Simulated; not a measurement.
# CsPbBr₃: from ε₂ to the dielectric constant ε∞

CsPbBr₃ in the cubic space group Pm3̄m, with a = 5.870 Å. The program computed the response with PBE, for independent particles, on a mesh of 4 × 4 × 4 k-points, with Gaussian lines of 0.17 eV full width.

By the Kramers–Kronig relation, ε₂ at all energies fixes ε₁ at zero, which with the ions held still is ε∞.

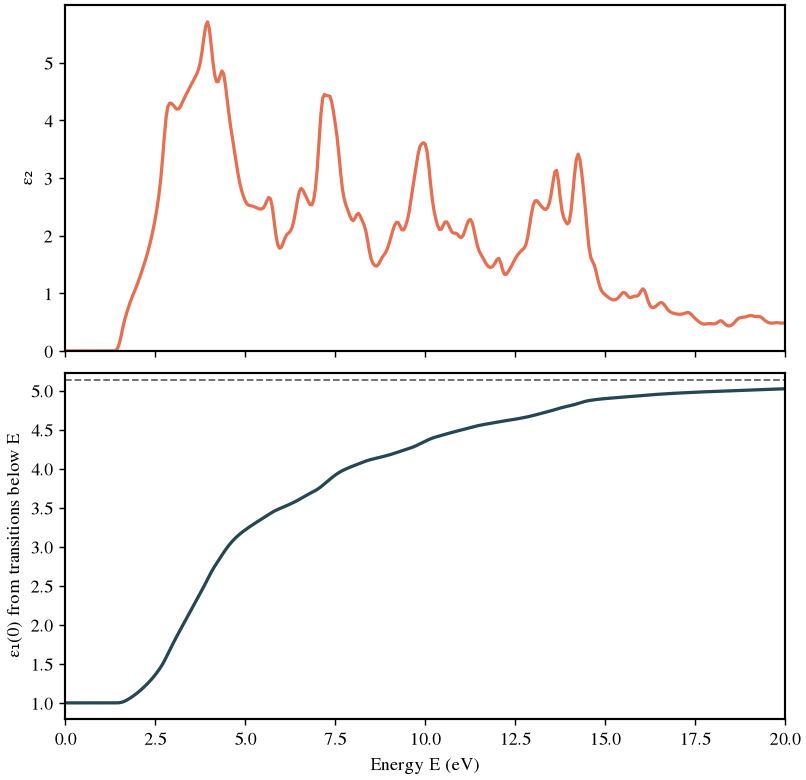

The lower curve adds up the transitions by ε₁(0) = 1 + (2/π) ∫ ε₂(E)/E dE, from zero to the energy on the axis. The dashed line marks where the run's own curve of ε₁ starts, 5.13. Half of what exceeds 1 is reached at 4.6 eV; transitions above 8 eV add 1.10. The integral ends at 5.02, so a small part comes from transitions beyond the plot. Weighted with E instead of 1/E, the same integral counts electrons: up to 20 eV it comes to 30.7 electrons for each CsPbBr₃.

Local fields, left out here, as a rule lower ε∞. Excitons are missing, so measured absorption is stronger near its onset. PBE as a rule gives too small a gap, while the missing spin–orbit coupling, sizeable for Pb, as a rule widens it. As a pure bulk crystal this form is stable only at raised temperature.

The run (SCF and optical response, PBE, CsPbBr3, 5 atoms, k-mesh 4×4×4, cutoff 420 eV, dense mesh 4×4×4) took 24 s on 4 threads of Arm Neoverse V1, shared host.
